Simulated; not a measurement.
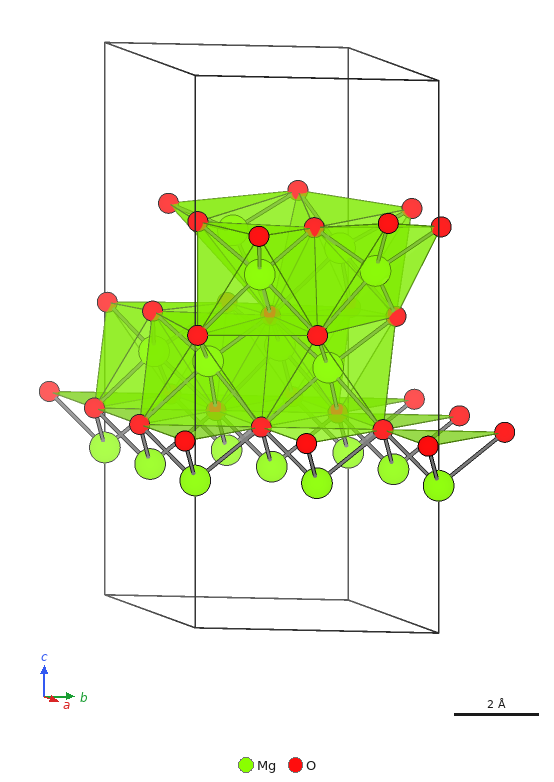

*The input geometry (polyhedral view of the cell of the calculation, with the vacuum cut short, seen slightly off an axis; polyhedra are completed across the faces of the cell). An atom can appear more than once, as a periodic image.*

## Molecular dynamics of MgO (part 1 of 3)

System: MgO (slab, 24 atoms in the cell).
Method: DFT PBE-D3(BJ), scalar-relativistic, plane waves, PAW, PAW set soft_1, no spin polarisation.

The structure derives from an entry of the Crystallography Open Database. The input holds or restrains some coordinates. It belongs to a series of runs on one base structure; here: dynamics from the last frame of the run before.

### Input
```yaml
accuracy: low
crystal:
  lattice:
    - [5.896846, 0.0, 0.0]
    - [2.948423, 5.106819, 0.0]
    - [0.0, 0.0, 19.018444]
  atoms:
    - { symbol: Mg, position: [0.0, 0.0, 0.0525805] }
    - { symbol: O, position: [0.3333334, 0.83333329, 0.1158711] }
    - { symbol: Mg, position: [3.0e-08, 0.49999997, 0.0525805] }
    - { symbol: O, position: [0.33333337, 0.33333331, 0.1158711] }
    - { symbol: Mg, position: [0.50000003, 0.0, 0.0525805] }
    - { symbol: O, position: [0.83333343, 0.83333329, 0.1158711] }
    - { symbol: Mg, position: [0.50000006, 0.49999997, 0.0525805] }
    - { symbol: O, position: [0.8333334, 0.33333331, 0.1158711] }
    - { symbol: Mg, position: [0.67736315, 0.66572829, 0.18720551] }
    - { symbol: O, position: [-0.01161704, 0.50656161, 0.24008309] }
    - { symbol: Mg, position: [0.66607548, 0.17684374, 0.19160455] }
    - { symbol: O, position: [0.03820461, -0.00444134, 0.23913441] }
    - { symbol: Mg, position: [0.15946226, 0.65998178, 0.19351571] }
    - { symbol: O, position: [0.49506403, 0.49698394, 0.2448686] }
    - { symbol: Mg, position: [0.21479713, 0.1221832, 0.1848846] }
    - { symbol: O, position: [0.52685241, 0.00030419, 0.24845903] }
    - { symbol: Mg, position: [0.3561306, 0.39369156, 0.34680807] }
    - { symbol: O, position: [0.76102791, 0.0992148, 0.37293565] }
    - { symbol: Mg, position: [0.3098153, 0.85104164, 0.32518562] }
    - { symbol: O, position: [0.64080211, 0.62228353, 0.36363346] }
    - { symbol: Mg, position: [0.85812665, 0.3176943, 0.31111016] }
    - { symbol: O, position: [0.19409599, 0.1893054, 0.37304041] }
    - { symbol: Mg, position: [0.80448197, 0.81311545, 0.31669365] }
    - { symbol: O, position: [0.07062369, 0.76678886, 0.3880547] }
basis:
  ecutwfc: 420.0
kpoints:
  mp_grid: { grid: [2, 2, 1] }
hamiltonian:
  xc: pbe
  dispersion: d3bj
  pseudopotentials: { kind: paw, paw: { folder: soft_1 } }
scf:
  occupations: { method: fermi_dirac, width: 0.05 }
  lower_state_search: "off"
md:
  timestep: 1
  n_steps: 210
  ensemble: nve
  temperature: 1400.0
  initial_velocities: maxwell_boltzmann
  seed: 776506
  constraints: [{ sites: [0, 1, 2, 3, 4, 5, 6, 7] }]
```

Hardware: 2 threads of Arm Neoverse V2, 24 GiB of memory available, shared host.

Launched with:
```bash
dft run input.yaml --threads 2 --pin off --max-ram 5120MiB --backend cpu --events-out ev --progress --plain --runs-dir out
```

### The program's output
```
Warning: md: disabling space-group detection — thermal motion breaks the input geometry's symmetry, so no spatial operation reduces the k-mesh or symmetrises the density; time reversal is kept, so that k and −k are solved as one point where they differ and the mesh holds both, and exact exchange and, on two spinor components, a DFT+U term hold to it where the run has them: on two components no moment then forms, and a state that bears one, which a typed moment (crystal.atoms[].spin; refused beside efield: under a hybrid functional) reaches, can lie lower, under hf by electronvolts; crystal.symmetry.detect: false (a key that needs symmetry detection or time reversal refuses this as the deck is read) with time_reversal: false beside it drops time reversal too
Engine: dft, aarch64-unknown-linux-gnu
Pseudopotentials: kind: paw
Pseudopotential: Mg, paw, valence charge 10, recommended cutoff 420 eV (normal), [file]
Pseudopotential: O, paw, valence charge 6, recommended cutoff 420 eV (normal), [file]
Functional definition: PBE
  parameter kappa = 0.804
  parameter beta = 0.06672455060314922
  exchange = pbe_x(kappa = kappa, mu = beta*pi^2/3)
  correlation = pbe_c(beta = beta)
Crystal: 24 atoms, lattice volume = 572.724 Å³
Basis set: ecut = 420 eV, 11103 PW (Γ), exchange–correlation on 80×80×256 points (8 copies of the dense FFT grid, shifted against one another)
Bands: 120, of which v1, the nominal top of the filled ones, is band 96 counted from 1 (95 counted from 0)
Symmetry: 1 space group operations
k-points: 4
Non-local potential: Mg, projectors of the file, l = 0: 3, l = 1: 2, l = 2: 1
Non-local potential: O, projectors of the file, l = 0: 2, l = 1: 2, l = 2: 1
PAW form: soft (Blöchl's): semilocal exchange-correlation on the pseudo side does not see the compensation charge
PAW one-centre angular grid: Mg, 110 points (default); XC on 64 Gauss nodes
PAW one-centre angular grid: O, 110 points (default); XC on 64 Gauss nodes
Initial density: superposition of atomic densities (neutral atoms: chi_scale 0, normalization atom)
Initial wavefunctions: pseudopotential atomic-orbital guess
Functional: x = pbe(κ = 0.804, μ = 0.2195149727645171), c = pbe(β = 0.06672455060314922)
SCF iter   1: F=—  HF=-29945.517175 eV  |F-HF|=—  |Δ(HF+E_count)|=         —  Δρ=1.20e-1  dr2=2.16e2  ethr=3.10e-3  ⟨swp⟩=7.5  Hψ=2063  notcnv=0  defer=48
preconditioner: auto → Resta (q_TF=auto, 2.274 Å⁻¹)  ε∞=1.9  [insulator: Δε(μ)=1.788 eV  Ē_g=15.925 eV  σ=0.050 eV  W_gap=1.00  n_scr=108 (ndim 8)  ℏωp=15.2 eV  f_vac=0.505  D(μ)=0.00/eV (n_scr^D=0)  ε∞_Penn≈1.9  vacuum switching on, ρ_ref=1.8e-2 e/Å³]
SCF iter   2: F=—  HF=-30148.639294 eV  |F-HF|=—  |Δ(HF+E_count)|=    2.03e2  Δρ=2.93e-1  dr2=6.43e3  ethr=3.10e-3  ⟨swp⟩=16.2  Hψ=3417  notcnv=0  defer=72  recentre
preconditioner: auto → LDOS  [metal: Δε(μ)=0.124 eV  Ē_g=12.010 eV  σ=0.050 eV  W_gap=0.48  n_scr=108 (ndim 8)  ℏωp=14.6 eV  f_vac=0.528  D(μ)=8.65/eV (n_scr^D=52)  β→1.0]
SCF iter   3: F=—  HF=-29935.876564 eV  |F-HF|=—  |Δ(HF+E_count)|=    2.13e2  Δρ=8.95e-2  dr2=1.79e2  ethr=3.10e-3  ⟨swp⟩=8.8  Hψ=1961  notcnv=0  defer=59
SCF iter   4: F=—  HF=-29920.128479 eV  |F-HF|=—  |Δ(HF+E_count)|=    1.57e1  Δρ=4.99e-2  dr2=5.98e1  ethr=3.10e-3  ⟨swp⟩=3.2  Hψ=764  notcnv=0  defer=79
SCF iter   5: F=—  HF=-29914.989017 eV  |F-HF|=—  |Δ(HF+E_count)|=    5.14e0  Δρ=3.60e-2  dr2=1.10e1  ethr=3.10e-3  ⟨swp⟩=6.0  Hψ=974  notcnv=0  defer=62
SCF iter   6: F=—  HF=-29914.375604 eV  |F-HF|=—  |Δ(HF+E_count)|=   6.13e-1  Δρ=2.85e-2  dr2=5.13e0  ethr=3.10e-3  ⟨swp⟩=3.5  Hψ=738  notcnv=0  defer=64
SCF iter   7: F=—  HF=-29913.732360 eV  |F-HF|=—  |Δ(HF+E_count)|=   6.43e-1  Δρ=1.72e-2  dr2=3.13e0  ethr=2.67e-3  ⟨swp⟩=3.0  Hψ=638  notcnv=0  defer=63
SCF iter   8: F=—  HF=-29913.683254 eV  |F-HF|=—  |Δ(HF+E_count)|=   4.91e-2  Δρ=1.11e-2  dr2=1.98e0  ethr=1.63e-3  ⟨swp⟩=2.0  Hψ=443  notcnv=0  defer=63
SCF iter   9: F=—  HF=-29913.652559 eV  |F-HF|=—  |Δ(HF+E_count)|=   3.07e-2  Δρ=5.02e-3  dr2=1.55e-1  ethr=1.03e-3  ⟨swp⟩=2.0  Hψ=513  notcnv=0  defer=63
SCF iter  10: F=—  HF=-29913.648622 eV  |F-HF|=—  |Δ(HF+E_count)|=   3.94e-3  Δρ=4.18e-3  dr2=3.87e-1  ethr=8.05e-5  ⟨swp⟩=3.0  Hψ=661  notcnv=0  defer=62
SCF iter  11: F=—  HF=-29913.650987 eV  |F-HF|=—  |Δ(HF+E_count)|=   2.37e-3  Δρ=6.44e-3  dr2=4.30e-1  ethr=8.05e-5  ⟨swp⟩=2.0  Hψ=431  notcnv=0  defer=62
SCF iter  12: F=—  HF=-29913.644704 eV  |F-HF|=—  |Δ(HF+E_count)|=   6.28e-3  Δρ=3.86e-3  dr2=1.24e-1  ethr=8.05e-5  ⟨swp⟩=2.0  Hψ=425  notcnv=0  defer=62
SCF iter  13: F=—  HF=-29913.643591 eV  |F-HF|=—  |Δ(HF+E_count)|=   1.11e-3  Δρ=2.27e-3  dr2=3.53e-2  ethr=6.44e-5  ⟨swp⟩=2.0  Hψ=431  notcnv=0  defer=62
SCF iter  14: F=—  HF=-29913.643110 eV  |F-HF|=—  |Δ(HF+E_count)|=   4.81e-4  Δρ=1.49e-3  dr2=2.13e-2  ethr=1.84e-5  ⟨swp⟩=2.0  Hψ=519  notcnv=0  defer=62
SCF iter  15: F=—  HF=-29913.643242 eV  |F-HF|=—  |Δ(HF+E_count)|=   1.32e-4  Δρ=7.32e-4  dr2=8.62e-3  ethr=1.11e-5  ⟨swp⟩=1.5  Hψ=422  notcnv=0  defer=62
SCF iter  16: F=—  HF=-29913.643436 eV  |F-HF|=—  |Δ(HF+E_count)|=   1.95e-4  Δρ=2.67e-4  dr2=3.75e-4  ethr=4.49e-6  ⟨swp⟩=1.8  Hψ=471  notcnv=0  defer=62
SCF iter  17: F=—  HF=-29913.643491 eV  |F-HF|=—  |Δ(HF+E_count)|=   5.49e-5  Δρ=1.36e-4  dr2=1.14e-4  ethr=1.95e-7  ⟨swp⟩=2.0  Hψ=612  notcnv=0  defer=62
SCF iter  18: F=—  HF=-29913.643522 eV  |F-HF|=—  |Δ(HF+E_count)|=   3.04e-5  Δρ=5.07e-5  dr2=2.16e-5  ethr=5.93e-8  ⟨swp⟩=1.8  Hψ=456  notcnv=0  defer=62
SCF iter  19: F=—  HF=-29913.643743 eV  |F-HF|=—  |Δ(HF+E_count)|=   2.22e-4  Δρ=3.08e-5  dr2=8.81e-6  ethr=1.13e-8  ⟨swp⟩=2.0  Hψ=551  notcnv=0  defer=62
SCF iter  20: F=—  HF=-29913.643747 eV  |F-HF|=—  |Δ(HF+E_count)|=   4.12e-6  Δρ=1.41e-5  dr2=1.37e-6  ethr=4.59e-9  ⟨swp⟩=2.0  Hψ=539  notcnv=0  defer=62
SCF iter  21: F=—  HF=-29913.643749 eV  |F-HF|=—  |Δ(HF+E_count)|=   1.74e-6  Δρ=6.39e-6  dr2=2.57e-7  ethr=7.15e-10  ⟨swp⟩=2.0  Hψ=625  notcnv=0  defer=62
SCF iter  22: F=—  HF=-29913.643749 eV  |F-HF|=—  |Δ(HF+E_count)|=   4.78e-7  Δρ=3.18e-6  dr2=7.77e-8  ethr=1.34e-10  ⟨swp⟩=2.0  Hψ=557  notcnv=0  defer=62
SCF iter  23: F=—  HF=-29913.643750 eV  |F-HF|=—  |Δ(HF+E_count)|=   1.48e-7  Δρ=2.22e-6  dr2=3.89e-8  ethr=4.05e-11  ⟨swp⟩=2.0  Hψ=546  notcnv=0  defer=62
SCF iter  24: F=-29913.643750 eV  HF=-29913.643750 eV  |F-HF|=4.06e-8  |Δ(HF+E_count)|=   6.02e-8  Δρ=1.44e-6  dr2=9.96e-9  ethr=1.25e-11  ⟨swp⟩=4.0  Hψ=1379  notcnv=0
SCF 1 converged in 24 iterations: F = -29913.643750 eV  dr2 = 9.96e-9
  greatest PAW one-centre occupation: 1.000 electrons in one spin orbital (limit 2), on the Mg atom at site 22 (counted from 0), in its partial waves of l = 0
md step     0: t =     0.00 fs  T =  1400.0 K  F+E_penalty+E_count = -29913.64374973 eV  E_kin = 2.895424 eV  conserved = -29910.74832576 eV  (24 SCF iters)
Initial density: handed on by an earlier stage of this run
Initial wavefunctions: those handed on with the density
iter 1 solved again at ethr=2.47e-4 eV; its pass at ethr=3.10e-3 eV (dr2=4.75e-1 eV) is discarded
SCF iter   1: F=—  HF=-29913.547935 eV  |F-HF|=—  |Δ(HF+E_count)|=         —  Δρ=6.74e-3  dr2=4.77e-1  ethr=2.47e-4  ⟨swp⟩=6.0  Hψ=2259  notcnv=0
preconditioner: auto → LDOS  [metal: Δε(μ)=0.047 eV  Ē_g=12.635 eV  σ=0.050 eV  W_gap=0.23  n_scr=108 (ndim 8)  ℏωp=15.2 eV  f_vac=0.511  D(μ)=18.54/eV (n_scr^D=134)  β→1.0]
SCF iter   2: F=—  HF=-29913.524662 eV  |F-HF|=—  |Δ(HF+E_count)|=   2.33e-2  Δρ=2.71e-3  dr2=3.28e-2  ethr=2.47e-4  ⟨swp⟩=3.0  Hψ=704  notcnv=0
SCF iter   3: F=—  HF=-29913.530332 eV  |F-HF|=—  |Δ(HF+E_count)|=   5.67e-3  Δρ=2.00e-3  dr2=3.05e-2  ethr=1.71e-5  ⟨swp⟩=2.0  Hψ=749  notcnv=0
[...]
md step     1: t =     1.00 fs  T =  1345.4 K  F+E_penalty+E_count = -29913.53074307 eV  E_kin = 2.782557 eV  conserved = -29910.74818567 eV  (16 SCF iters)
[... from here on the SCF iterations and repeated set-up lines of each step are left out, up to the last step ...]
md step     2: t =     2.00 fs  T =  1282.4 K  F+E_penalty+E_count = -29913.40025586 eV  E_kin = 2.652262 eV  conserved = -29910.74799397 eV  (16 SCF iters)
md step     3: t =     3.00 fs  T =  1212.5 K  F+E_penalty+E_count = -29913.25535550 eV  E_kin = 2.507601 eV  conserved = -29910.74775500 eV  (15 SCF iters)
md step     4: t =     4.00 fs  T =  1137.4 K  F+E_penalty+E_count = -29913.09988138 eV  E_kin = 2.352405 eV  conserved = -29910.74747621 eV  (15 SCF iters)
md step     5: t =     5.00 fs  T =  1059.5 K  F+E_penalty+E_count = -29912.93831256 eV  E_kin = 2.191143 eV  conserved = -29910.74716990 eV  (6 SCF iters)
md step     6: t =     6.00 fs  T =   980.9 K  F+E_penalty+E_count = -29912.77558423 eV  E_kin = 2.028734 eV  conserved = -29910.74684992 eV  (5 SCF iters)
md step     7: t =     7.00 fs  T =   904.3 K  F+E_penalty+E_count = -29912.61686020 eV  E_kin = 1.870330 eV  conserved = -29910.74653059 eV  (4 SCF iters)
md step     8: t =     8.00 fs  T =   832.2 K  F+E_penalty+E_count = -29912.46727408 eV  E_kin = 1.721045 eV  conserved = -29910.74622922 eV  (6 SCF iters)
md step     9: t =     9.00 fs  T =   766.7 K  F+E_penalty+E_count = -29912.33166126 eV  E_kin = 1.585698 eV  conserved = -29910.74596319 eV  (5 SCF iters)
md step    10: t =    10.00 fs  T =   710.1 K  F+E_penalty+E_count = -29912.21430329 eV  E_kin = 1.468558 eV  conserved = -29910.74574492 eV  (12 SCF iters)
md step    11: t =    11.00 fs  T =   663.9 K  F+E_penalty+E_count = -29912.11871244 eV  E_kin = 1.373128 eV  conserved = -29910.74558430 eV  (5 SCF iters)
md step    12: t =    12.00 fs  T =   629.5 K  F+E_penalty+E_count = -29912.04747929 eV  E_kin = 1.301993 eV  conserved = -29910.74548589 eV  (4 SCF iters)
md step    13: t =    13.00 fs  T =   607.7 K  F+E_penalty+E_count = -29912.00219633 eV  E_kin = 1.256748 eV  conserved = -29910.74544872 eV  (5 SCF iters)
md step    14: t =    14.00 fs  T =   598.6 K  F+E_penalty+E_count = -29911.98346263 eV  E_kin = 1.237994 eV  conserved = -29910.74546835 eV  (4 SCF iters)
md step    15: t =    15.00 fs  T =   602.2 K  F+E_penalty+E_count = -29911.99095858 eV  E_kin = 1.245422 eV  conserved = -29910.74553696 eV  (4 SCF iters)
md step    16: t =    16.00 fs  T =   617.9 K  F+E_penalty+E_count = -29912.02357356 eV  E_kin = 1.277930 eV  conserved = -29910.74564375 eV  (5 SCF iters)
md step    17: t =    17.00 fs  T =   644.9 K  F+E_penalty+E_count = -29912.07956175 eV  E_kin = 1.333784 eV  conserved = -29910.74577772 eV  (4 SCF iters)
md step    18: t =    18.00 fs  T =   682.1 K  F+E_penalty+E_count = -29912.15670178 eV  E_kin = 1.410771 eV  conserved = -29910.74593090 eV  (4 SCF iters)
md step    19: t =    19.00 fs  T =   728.4 K  F+E_penalty+E_count = -29912.25244411 eV  E_kin = 1.506348 eV  conserved = -29910.74609585 eV  (4 SCF iters)
md step    20: t =    20.00 fs  T =   782.2 K  F+E_penalty+E_count = -29912.36403513 eV  E_kin = 1.617769 eV  conserved = -29910.74626583 eV  (12 SCF iters)
md step    21: t =    21.00 fs  T =   842.4 K  F+E_penalty+E_count = -29912.48861420 eV  E_kin = 1.742175 eV  conserved = -29910.74643923 eV  (5 SCF iters)
md step    22: t =    22.00 fs  T =   907.4 K  F+E_penalty+E_count = -29912.62328231 eV  E_kin = 1.876668 eV  conserved = -29910.74661435 eV  (5 SCF iters)
md step    23: t =    23.00 fs  T =   975.9 K  F+E_penalty+E_count = -29912.76514515 eV  E_kin = 2.018356 eV  conserved = -29910.74678874 eV  (4 SCF iters)
md step    24: t =    24.00 fs  T =  1046.5 K  F+E_penalty+E_count = -29912.91132756 eV  E_kin = 2.164361 eV  conserved = -29910.74696641 eV  (5 SCF iters)
md step    25: t =    25.00 fs  T =  1117.8 K  F+E_penalty+E_count = -29913.05896035 eV  E_kin = 2.311807 eV  conserved = -29910.74715331 eV  (5 SCF iters)
md step    26: t =    26.00 fs  T =  1188.4 K  F+E_penalty+E_count = -29913.20513737 eV  E_kin = 2.457783 eV  conserved = -29910.74735395 eV  (5 SCF iters)
md step    27: t =    27.00 fs  T =  1256.8 K  F+E_penalty+E_count = -29913.34684161 eV  E_kin = 2.599266 eV  conserved = -29910.74757561 eV  (5 SCF iters)
md step    28: t =    28.00 fs  T =  1321.5 K  F+E_penalty+E_count = -29913.48084124 eV  E_kin = 2.733012 eV  conserved = -29910.74782882 eV  (6 SCF iters)
md step    29: t =    29.00 fs  T =  1380.7 K  F+E_penalty+E_count = -29913.60355994 eV  E_kin = 2.855433 eV  conserved = -29910.74812670 eV  (5 SCF iters)
md step    30: t =    30.00 fs  T =  1432.4 K  F+E_penalty+E_count = -29913.71092893 eV  E_kin = 2.962450 eV  conserved = -29910.74847927 eV  (14 SCF iters)
md step    31: t =    31.00 fs  T =  1474.4 K  F+E_penalty+E_count = -29913.79824420 eV  E_kin = 3.049346 eV  conserved = -29910.74889852 eV  (5 SCF iters)
md step    32: t =    32.00 fs  T =  1504.1 K  F+E_penalty+E_count = -29913.86008964 eV  E_kin = 3.110704 eV  conserved = -29910.74938579 eV  (6 SCF iters)
md step    33: t =    33.00 fs  T =  1518.5 K  F+E_penalty+E_count = -29913.89047688 eV  E_kin = 3.140570 eV  conserved = -29910.74990689 eV  (7 SCF iters)
md step    34: t =    34.00 fs  T =  1514.9 K  F+E_penalty+E_count = -29913.88348748 eV  E_kin = 3.133120 eV  conserved = -29910.75036746 eV  (7 SCF iters)
md step    35: t =    35.00 fs  T =  1491.3 K  F+E_penalty+E_count = -29913.83481028 eV  E_kin = 3.084223 eV  conserved = -29910.75058703 eV  (7 SCF iters)
md step    36: t =    36.00 fs  T =  1447.7 K  F+E_penalty+E_count = -29913.74440811 eV  E_kin = 2.994082 eV  conserved = -29910.75032614 eV  (6 SCF iters)
md step    37: t =    37.00 fs  T =  1387.9 K  F+E_penalty+E_count = -29913.61986191 eV  E_kin = 2.870470 eV  conserved = -29910.74939192 eV  (7 SCF iters)
md step    38: t =    38.00 fs  T =  1320.5 K  F+E_penalty+E_count = -29913.47874833 eV  E_kin = 2.730923 eV  conserved = -29910.74782512 eV  (6 SCF iters)
md step    39: t =    39.00 fs  T =  1257.8 K  F+E_penalty+E_count = -29913.34744434 eV  E_kin = 2.601397 eV  conserved = -29910.74604750 eV  (8 SCF iters)
md step    40: t =    40.00 fs  T =  1213.5 K  F+E_penalty+E_count = -29913.25445736 eV  E_kin = 2.509681 eV  conserved = -29910.74477657 eV  (16 SCF iters)
md step    41: t =    41.00 fs  T =  1196.8 K  F+E_penalty+E_count = -29913.21974014 eV  E_kin = 2.475104 eV  conserved = -29910.74463588 eV  (6 SCF iters)
```

Time and hardware: the PBE-D3(BJ) dynamics run behind this (24 atoms in its input) needed 19 min (wall time) on 2 threads of Arm Neoverse V2. The machine was shared, so the time is rough. The program was a development build.
